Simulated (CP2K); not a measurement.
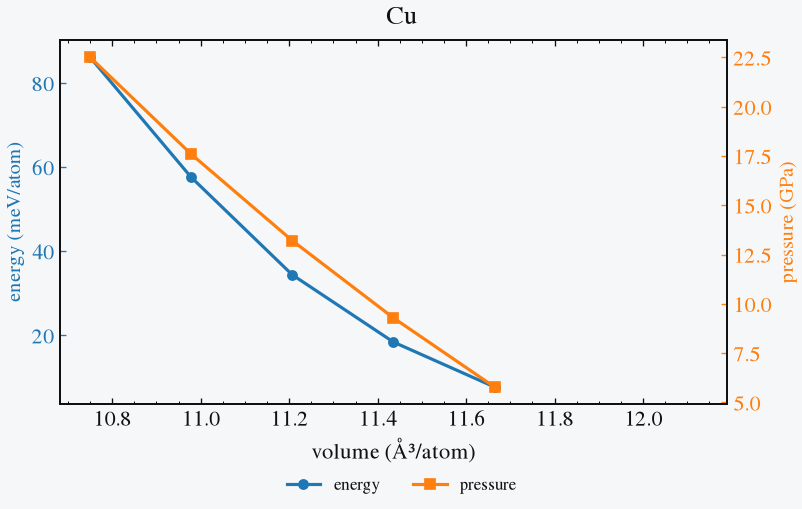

The figure shows the energy and pressure against volume for Cu, space group P6_3/mmc (No. 194).

Structure:
```
CELL_PARAMETERS angstrom
2.53410 0.00000 0.00000
-1.26705 2.19459 0.00000
0.00000 0.00000 4.11257
ATOMIC_POSITIONS crystal
Cu 0.66667 0.33333 0.75000
Cu 0.33333 0.66667 0.25000
```

How it was computed, with CP2K 2026.2: DFT in Gaussian orbitals with a plane-wave density, no spin polarisation; energies at scaled volumes of the given cell, shape and fractions fixed, counted from the fit's minimum, third-order Birch-Murnaghan fit. Level: PBE.

```
         setting                                                                                   value
          k mesh                                                                                 12×12×7
     occupations                                                                             Fermi–Dirac
  smearing width                                                                                 0.05 eV
      potentials                                                             GTH PBE with UZH TZVP basis
  density cutoff                                                                                 6123 eV
program settings  ngrids 5, basis sets Cu TZVP-MOLOPT-PBE-GTH-q11, cutoff ry 450 Ry, rel cutoff ry 60 Ry
```

The points at volume 11.89 Å³/atom and 12.12 Å³/atom are left out of the plot. What values does the calculation give there?

```csv
volume (Å³/atom),energy (meV/atom),pressure (GPa)
11.89,1.70,2.65
12.12,-0.04,-0.15
```

Limits of the calculation: the fit and the printed pressures don't fully agree, or the minimum lies near the end of the range; shape and atomic fractions are frozen while scaling, which makes layered, chain and framework solids too stiff.

Time and hardware: the PBE equation of state behind this (2 atoms in its input) took 29 min of wall time on one thread of Arm Neoverse V1. The host was shared, so the time is rough.
